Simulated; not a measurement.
Run report: C3H10BF, nudged elastic band

System: C3H10BF.
Method: RKS wB97X-V/def2-SVP.

Figures and captions count atoms from 1; the log counts them from 0 in places.

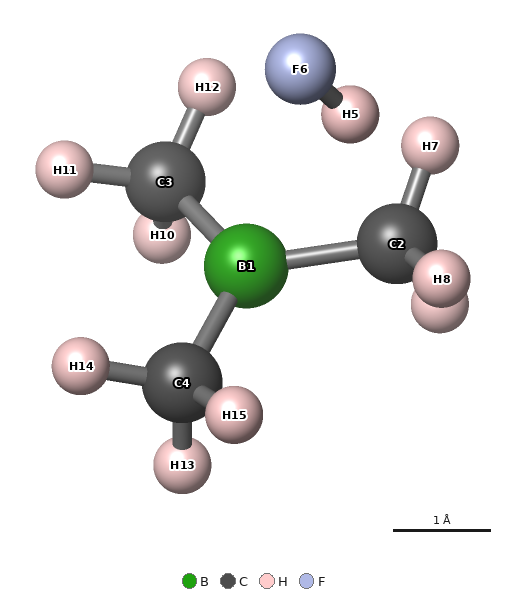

**Figure 1.** The input geometry (ball-and-stick view, seen at a tilt; atoms are numbered from 1 in the order of the input). Bond lengths as drawn: B–C 1.57 to 1.58 Å, C–H 1.09 to 1.10 Å and F–H 0.93 Å.

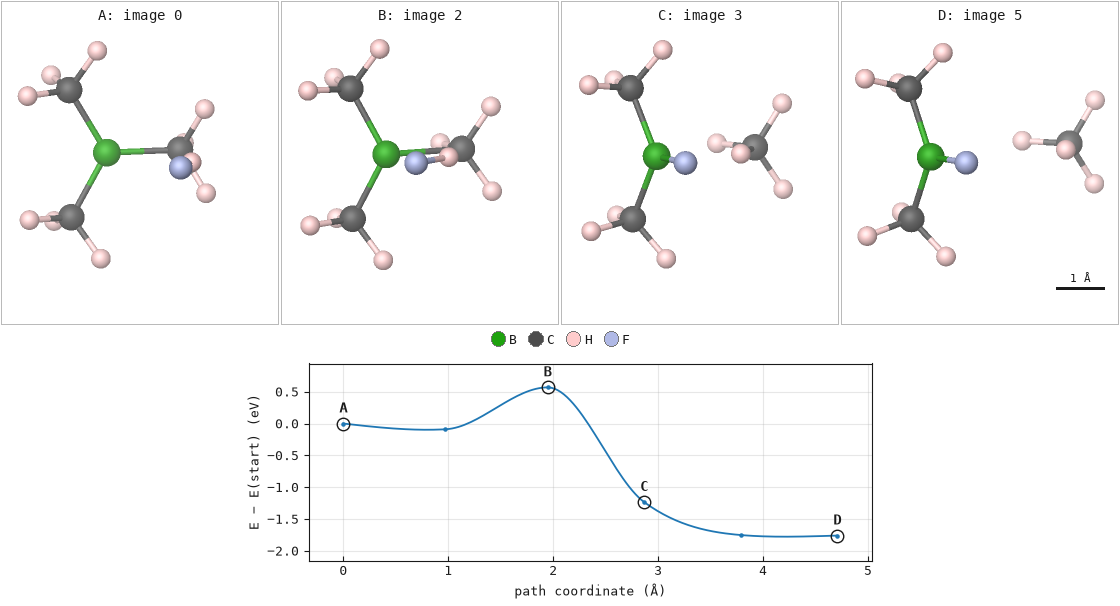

**Figure 2.** Images of the last band (counted from 0; ball-and-stick, seen at a tilt) above the energy along the path; the line is a cubic interpolation that uses the forces. The highest image is number 2, 0.568 eV above the start and 2.328 eV above the end (the climbing image); the end lies 1.760 eV below the start. The path is 4.71 Å long. The band converged in 10 iterations. The end points carry forces over 0.1 eV/Å, so they aren't fully relaxed minima and the barriers are approximate.

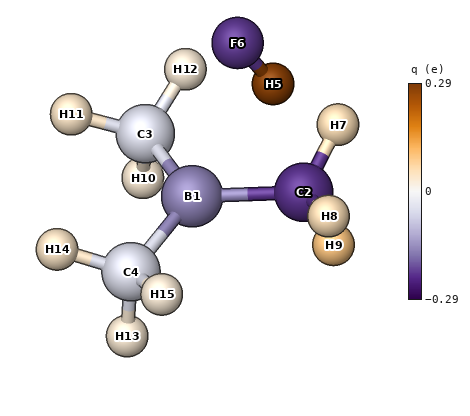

**Figure 3.** Mulliken charges, as the colour of each atom (ball-and-stick view, seen at a tilt; atoms are numbered from 1 in the order of the input). By element: B −0.15, C −0.22 to −0.05, H +0.03 to +0.28 and F −0.22 e.

These pictures come from the run below.

### Input
```yaml
crystal:
  periodic: [false, false, false]
  atoms:
    - {symbol: B, position_ang: [-0.129375, -0.254896, -0.105644]}
    - {symbol: C, position_ang: [0.994494, -0.232117, 1.001897]}
    - {symbol: C, position_ang: [0.269203, -0.438776, -1.609714]}
    - {symbol: C, position_ang: [-1.636831, -0.269014, 0.321343]}
    - {symbol: H, position_ang: [0.952979, 1.926624, 0.771915]}
    - {symbol: F, position_ang: [0.698949, 2.755999, 0.449328]}
    - {symbol: H, position_ang: [1.973278, 0.131186, 0.670293]}
    - {symbol: H, position_ang: [0.711775, 0.241011, 1.948537]}
    - {symbol: H, position_ang: [1.164463, -1.288184, 1.260013]}
    - {symbol: H, position_ang: [0.239971, -1.518456, -1.820369]}
    - {symbol: H, position_ang: [-0.440372, 0.017616, -2.303956]}
    - {symbol: H, position_ang: [1.278891, -0.103438, -1.856514]}
    - {symbol: H, position_ang: [-1.938289, -1.324373, 0.400843]}
    - {symbol: H, position_ang: [-2.302246, 0.174231, -0.423260]}
    - {symbol: H, position_ang: [-1.836791, 0.182586, 1.295489]}
basis:
  gaussian: {orbitals: def2-SVP}
hamiltonian: {xc: {name: wB97X-V}}
neb:
  images: 4
  climbing: immediate
  max_iterations: 25
  initial_path: idpp
  final_atoms:
    - {symbol: B, position_ang: [-0.695950, 0.581102, -0.737943]}
    - {symbol: C, position_ang: [1.705844, -0.143986, 1.694939]}
    - {symbol: C, position_ang: [0.097319, -0.185896, -1.845222]}
    - {symbol: C, position_ang: [-1.848256, -0.010677, 0.136913]}
    - {symbol: H, position_ang: [1.430534, 0.844564, 1.328085]}
    - {symbol: F, position_ang: [-0.413336, 1.880032, -0.575993]}
    - {symbol: H, position_ang: [2.769507, -0.309265, 1.525924]}
    - {symbol: H, position_ang: [1.492073, -0.206669, 2.761538]}
    - {symbol: H, position_ang: [1.134827, -0.908508, 1.167816]}
    - {symbol: H, position_ang: [0.163374, -1.260189, -1.665320]}
    - {symbol: H, position_ang: [-0.437748, -0.059381, -2.795989]}
    - {symbol: H, position_ang: [1.099512, 0.221444, -1.995619]}
    - {symbol: H, position_ang: [-1.752419, -1.084026, 0.309319]}
    - {symbol: H, position_ang: [-2.793827, 0.136213, -0.402241]}
    - {symbol: H, position_ang: [-1.951354, 0.505241, 1.093993]}
```

Command:
```bash
dft run in.yaml --threads 8 --pin off --events-out ev --progress --plain --max-ram 19148MiB
```

### What the program printed
```
Functional definition: wB97X-V
  name "wB97X-V"
  cite "Mardirossian & Head-Gordon, Phys. Chem. Chem. Phys. 16, 9904 (2014) doi:10.1039/C3CP54374A"
  cite "Becke, J. Chem. Phys. 107, 8554 (1997) doi:10.1063/1.475007"
  cite "Vydrov & Van Voorhis, J. Chem. Phys. 133, 244103 (2010) doi:10.1063/1.3521275"
  parameter omega = 0.3/bohr
  parameter cx = 0.167
  parameter cx1 = 0.603
  parameter cx2 = 1.194
  parameter css0 = 0.556
  parameter css1 = -0.257
  parameter cos0 = 1.219
  parameter cos1 = -1.850
  parameter b = 6.0
  parameter c = 0.01
  exchange = spin_sum(e_x_unif_sr(omega)*poly(b97_u_x, 1 - cx, cx1, cx2)) + cx*exact_x_sr(omega) + exact_x_lr(omega)
  correlation = spin_sum(e_c_pw_same_spin*poly(b97_u_same, css0, css1))
      + integral(e_c_pw_opposite_spin*poly(b97_u_opposite, cos0, cos1)) + vv10(b, c)
1344 factors; integrals over basis functions are off by at most 3.5e-4 eV
424 factors; integrals over basis functions are off by at most 4.9e-7 eV
mean field evaluation 1: about -6655.3657 eV, gradient 5.0e1 eV
mean field evaluation 2: about -6658.4093 eV, gradient 3.6e1 eV
mean field evaluation 4: about -6660.8881 eV, gradient 1.5e0 eV
mean field evaluation 8: about -6660.9164 eV, gradient 5.2e-2 eV
mean field evaluation 16: about -6660.9164 eV, gradient 8.2e-5 eV
mean field -6660.91642456 eV, -244.7841636714 hartree, gradient 8.2e-5 eV, S^2 0.000000; 0 other end points of the search recorded, 0 dependent functions left out
the calculation of the forces begins
reference -6660.91642282 eV, -244.7841636074 hartree; 21, 21 occupied and 99, 99 virtual orbitals, 1344 factors
1343 factors; integrals over basis functions are off by at most 9.5e-4 eV
424 factors; integrals over basis functions are off by at most 3.7e-7 eV
mean field evaluation 32: about -6662.6766 eV, gradient 2.8e-5 eV
mean field -6662.67663985 eV, -244.8488503902 hartree, gradient 2.8e-5 eV, S^2 0.000000; 0 other end points of the search recorded, 0 dependent functions left out
[... from here on the field's lines of each further geometry are left out, up to the last ...]
WARN: NEB end point (image 0): max|allowed force component| = 3.200e-1 eV/Å (the criterion of neb.relax_end_points is 1.000e-2). That is over neb.f_tol: it is no minimum, so the barrier can be far off. Relax it first
WARN: NEB end point (image 5): max|allowed force component| = 3.524e-1 eV/Å (the criterion of neb.relax_end_points is 1.000e-2). That is over neb.f_tol: it is no minimum, so the barrier can be far off. Relax it first
NEB iter   1: max|band force component| = 5.669e0 eV/Å  barrier→ = 5.3304 eV  barrier← = 7.0906 eV  CI = image 2  Δτ_max = 0.2000 Å  (162 SCF iters)
NEB iter   2: max|band force component| = 3.543e0 eV/Å  barrier→ = 4.4129 eV  barrier← = 6.1731 eV  CI = image 2  Δτ_max = 0.2000 Å  (124 SCF iters)
NEB iter   3: max|band force component| = 1.155e1 eV/Å  barrier→ = 2.8531 eV  barrier← = 4.6133 eV  CI = image 2  Δτ_max = 0.1027 Å  (132 SCF iters)
NEB iter   4: max|band force component| = 4.112e0 eV/Å  barrier→ = 2.3274 eV  barrier← = 4.0876 eV  CI = image 2  Δτ_max = 0.2000 Å  (120 SCF iters)
NEB iter   5: max|band force component| = 1.632e0 eV/Å  barrier→ = 1.0166 eV  barrier← = 2.7768 eV  CI = image 2  Δτ_max = 0.2000 Å  (115 SCF iters)
NEB iter   6: max|band force component| = 1.792e0 eV/Å  barrier→ = 0.6918 eV  barrier← = 2.4520 eV  CI = image 2  Δτ_max = 0.0991 Å  (118 SCF iters)
NEB iter   7: max|band force component| = 3.470e-1 eV/Å  barrier→ = 0.5827 eV  barrier← = 2.3429 eV  CI = image 2  Δτ_max = 0.0540 Å  (118 SCF iters)
NEB iter   8: max|band force component| = 2.151e-1 eV/Å  barrier→ = 0.5737 eV  barrier← = 2.3339 eV  CI = image 2  Δτ_max = 0.0247 Å  (119 SCF iters)
NEB iter   9: max|band force component| = 6.958e-2 eV/Å  barrier→ = 0.5695 eV  barrier← = 2.3297 eV  CI = image 2  Δτ_max = 0.0225 Å  (114 SCF iters)
the calculation of the forces begins
reference -6661.65137961 eV, -244.8111727712 hartree; 21, 21 occupied and 99, 99 virtual orbitals, 1344 factors
these checks for a lower state are left out or cut short: stability, starts, cluster_reference, orbital_swaps, neighbouring_geometries, increment
1344 factors; integrals over basis functions are off by at most 7.2e-4 eV
424 factors; integrals over basis functions are off by at most 3.5e-7 eV
mean field -6660.36759455 eV, -244.7639945404 hartree, gradient 1.3e-6 eV, S^2 0.000000; 0 other end points of the search recorded, 0 dependent functions left out
the calculation of the forces begins
reference -6660.36759281 eV, -244.7639944763 hartree; 21, 21 occupied and 99, 99 virtual orbitals, 1344 factors
NEB iter  10: max|band force component| = 2.099e-2 eV/Å  barrier→ = 0.5680 eV  barrier← = 2.3282 eV  CI = image 2  CI's point: of a kind that is not told: the force calls were inconclusive, a negative curvature could not be distinguished from the path's own, the only one lies far off the path, or fixed occupations may fill a level only in part  Δτ_max = 0.0000 Å  (942 SCF iters)
Total energy: -6660.34843834 eV, -244.7632905627 hartree
Atom 0 at    -0.123112     0.195531    -0.138500 Å, force    -0.013884    -0.015261    -0.013059 eV/Å
Atom 1 at     1.087630    -0.143434     1.084243 Å, force     0.019554    -0.002705     0.017292 eV/Å
Atom 2 at     0.352958    -0.253590    -1.584061 Å, force     0.008974    -0.003138     0.006275 eV/Å
Atom 3 at    -1.592988    -0.077343     0.393327 Å, force     0.006374    -0.002650     0.009300 eV/Å
Atom 4 at     0.736333     1.130893     0.622131 Å, force     0.008975     0.005949     0.009907 eV/Å
Atom 5 at     0.146676     1.865311    -0.022956 Å, force    -0.014496     0.018620    -0.015999 eV/Å
Atom 6 at     2.159060    -0.012470     0.857627 Å, force    -0.002928    -0.002187    -0.003557 eV/Å
Atom 7 at     0.887179     0.094425     2.142244 Å, force    -0.003670    -0.001765    -0.002309 eV/Å
Atom 8 at     0.880490    -1.219210     0.967025 Å, force     0.000394    -0.005917     0.001909 eV/Å
Atom 9 at     0.305878    -1.352506    -1.686671 Å, force    -0.005007     0.002363    -0.002653 eV/Å
Atom 10 at    -0.315726     0.170538    -2.352740 Å, force    -0.000094     0.004337    -0.000055 eV/Å
Atom 11 at     1.382879     0.062438    -1.820362 Å, force    -0.001791    -0.002019     0.000346 eV/Å
Atom 12 at    -1.791536    -1.162457     0.452191 Å, force    -0.002669     0.002170    -0.005438 eV/Å
Atom 13 at    -2.334572     0.348351    -0.304323 Å, force     0.000324     0.004595    -0.000449 eV/Å
Atom 14 at    -1.781050     0.353520     1.391028 Å, force    -0.000057    -0.002392    -0.001509 eV/Å
Dipole moment:     0.204191    -0.274296     0.224806 e Å
```

### The last band as extended XYZ (Å, eV, eV/Å)
```
15
Properties=species:S:1:pos:R:3:forces:R:3 image=0 energy=-6660.91643
B    -0.1294   -0.2549   -0.1056    0.0320   0.2060   0.0135
C     0.9945   -0.2321    1.0019    0.0128  -0.0161   0.0145
C     0.2692   -0.4388   -1.6097    0.0266  -0.0005  -0.0095
C    -1.6368   -0.2690    0.3213   -0.0096   0.0029   0.0249
H     0.9530    1.9266    0.7719    0.0563  -0.0487   0.0600
F     0.6989    2.7560    0.4493   -0.0887  -0.1136  -0.0776
H     1.9733    0.1312    0.6703    0.2678   0.1382  -0.1046
H     0.7118    0.2410    1.9485   -0.0878   0.1691   0.2561
H     1.1645   -1.2882    1.2600    0.0226  -0.3010   0.0479
H     0.2400   -1.5185   -1.8204   -0.0143  -0.2970  -0.0289
H    -0.4404    0.0176   -2.3040   -0.2291   0.1500  -0.2101
H     1.2789   -0.1034   -1.8565    0.3200   0.1117  -0.0696
H    -1.9383   -1.3244    0.4008   -0.0536  -0.2934   0.0161
H    -2.3022    0.1742   -0.4233   -0.2010   0.1443  -0.2406
H    -1.8368    0.1826    1.2955   -0.0540   0.1481   0.3079
15
Properties=species:S:1:pos:R:3:forces:R:3 image=1 energy=-6661.00671
B    -0.0913   -0.1305   -0.0778   -0.0029  -0.0287   0.0001
C     1.0312   -0.3137    1.0454    0.0134  -0.0220   0.0152
C     0.3239   -0.3118   -1.5924    0.0053  -0.0193  -0.0078
C    -1.6083   -0.1393    0.3671   -0.0092  -0.0177   0.0081
H     0.8408    1.7725    0.6651    0.0117   0.0703   0.0052
F     0.2736    2.2124    0.0735    0.0224   0.0429   0.0181
H     2.0519   -0.0027    0.7559   -0.0141  -0.0003  -0.0145
H     0.7840    0.1009    2.0399   -0.0143  -0.0005  -0.0141
H     1.0947   -1.4093    1.1951    0.0176  -0.0136   0.0189
H     0.3234   -1.4021   -1.7930   -0.0059  -0.0018  -0.0129
H    -0.3862    0.1410   -2.3028   -0.0112   0.0007   0.0035
H     1.3407    0.0478   -1.8216   -0.0051  -0.0034   0.0027
H    -1.9006   -1.2031    0.4767   -0.0133  -0.0015  -0.0057
H    -2.2908    0.3021   -0.3767    0.0032  -0.0010  -0.0116
H    -1.7869    0.3359    1.3459    0.0022  -0.0041  -0.0053
15
Properties=species:S:1:pos:R:3:forces:R:3 image=2 energy=-6660.34844
B    -0.1231    0.1955   -0.1385   -0.0139  -0.0153  -0.0131
C     1.0876   -0.1434    1.0842    0.0196  -0.0027   0.0173
C     0.3530   -0.2536   -1.5841    0.0090  -0.0031   0.0063
C    -1.5930   -0.0773    0.3933    0.0064  -0.0027   0.0093
H     0.7363    1.1309    0.6221    0.0090   0.0059   0.0099
F     0.1467    1.8653   -0.0230   -0.0145   0.0186  -0.0160
H     2.1591   -0.0125    0.8576   -0.0029  -0.0022  -0.0036
H     0.8872    0.0944    2.1422   -0.0037  -0.0018  -0.0023
H     0.8805   -1.2192    0.9670    0.0004  -0.0059   0.0019
H     0.3059   -1.3525   -1.6867   -0.0050   0.0024  -0.0027
H    -0.3157    0.1705   -2.3527   -0.0001   0.0043  -0.0001
H     1.3829    0.0624   -1.8204   -0.0018  -0.0020   0.0003
H    -1.7915   -1.1625    0.4522   -0.0027   0.0022  -0.0054
H    -2.3346    0.3484   -0.3043    0.0003   0.0046  -0.0004
H    -1.7811    0.3535    1.3910   -0.0001  -0.0024  -0.0015
15
Properties=species:S:1:pos:R:3:forces:R:3 image=3 energy=-6662.15048
B    -0.3648    0.4798   -0.4019   -0.3592   0.4059  -0.3900
C     1.2782   -0.1243    1.2683    0.2658   0.0384   0.2560
C     0.3208   -0.2268   -1.6306   -0.0411   0.0363  -0.0613
C    -1.6367   -0.0480    0.3616   -0.0578   0.0382  -0.0433
H     0.9081    0.8092    0.8194    0.2432  -0.4581   0.2820
F    -0.1282    1.8360   -0.2914   -0.4028  -0.0340  -0.3922
H     2.3483   -0.1275    1.0377    0.2734  -0.1479   0.2653
H     1.0607   -0.0163    2.3357    0.2538  -0.1431   0.2796
H     0.8356   -1.0652    0.9095   -0.0573   0.2304  -0.0759
H     0.2731   -1.3272   -1.6420   -0.0397   0.0294   0.0712
H    -0.2796    0.1389   -2.4840    0.0537  -0.0585  -0.1911
H     1.3598    0.0955   -1.8067   -0.0326   0.0422   0.0176
H    -1.7451   -1.1426    0.4190    0.0736   0.0195  -0.0437
H    -2.4666    0.3338   -0.2613   -0.1932  -0.0354   0.0615
H    -1.7636    0.3848    1.3670    0.0200   0.0367  -0.0358
15
Properties=species:S:1:pos:R:3:forces:R:3 image=4 energy=-6662.66818
B    -0.5790    0.5766   -0.6210   -0.0367   0.0214  -0.0381
C     1.4813   -0.1718    1.4709    0.0337  -0.0134   0.0340
C     0.2184   -0.1845   -1.7445   -0.0154   0.0042  -0.0127
C    -1.7474   -0.0036    0.2597   -0.0126   0.0040  -0.0160
H     1.1505    0.7905    1.0573    0.0374   0.0018   0.0365
F    -0.3049    1.8894   -0.4710   -0.0310   0.0081  -0.0311
H     2.5566   -0.2909    1.2773    0.0343  -0.0215   0.0397
H     1.2879   -0.1791    2.5528    0.0378  -0.0215   0.0355
H     0.9349   -1.0025    1.0001    0.0175   0.0150   0.0159
H     0.2007   -1.2805   -1.6420   -0.0110   0.0061  -0.0005
H    -0.2603    0.0661   -2.7100    0.0031  -0.0132  -0.0386
H     1.2629    0.1621   -1.8125   -0.0161   0.0073  -0.0018
H    -1.7405   -1.1011    0.3459    0.0000   0.0052  -0.0114
H    -2.6971    0.2844   -0.2296   -0.0394  -0.0093   0.0051
H    -1.7640    0.4449    1.2668   -0.0015   0.0058  -0.0164
15
Properties=species:S:1:pos:R:3:forces:R:3 image=5 energy=-6662.67664
B    -0.6654    0.6457   -0.7120    0.0137  -0.0010   0.0130
C     1.6921   -0.3000    1.6883   -0.0042   0.0107  -0.0052
C     0.0937   -0.1085   -1.8516   -0.0106  -0.0156   0.0038
C    -1.8471    0.0713    0.1348    0.0015  -0.0165  -0.0077
H     1.4652    0.7159    1.3654   -0.0889   0.3400  -0.1204
F    -0.3218    1.9212   -0.4924    0.0878   0.2936   0.0585
H     2.7472   -0.5081    1.5129    0.3476  -0.0689  -0.0576
H     1.4725   -0.3995    2.7509   -0.0725  -0.0332   0.3505
H     1.0869   -1.0123    1.1273   -0.2075  -0.2383  -0.1929
H     0.1081   -1.1916   -1.7194    0.0055  -0.3523   0.0521
H    -0.4319    0.0853   -2.7962   -0.1639   0.0735  -0.2478
H     1.1146    0.2569   -1.9830    0.3205   0.1254  -0.0257
H    -1.8029   -1.0119    0.2595    0.0238  -0.3524   0.0411
H    -2.7830    0.2868   -0.3981   -0.2434   0.0758  -0.1678
H    -1.9283    0.5487    1.1137   -0.0094   0.1592   0.3060
```

### Summary

- outcome: converged
- highest image above the start: 0.568 eV
- highest image above the end: 2.328 eV
- dipole moment (one image of the band): 1.97 D
- hardware: 8 threads of Arm Neoverse V1, 23 GiB of memory available, shared host
- wall time: 3.2 min (CPU time 23 min)
- peak memory: 0.63 GiB
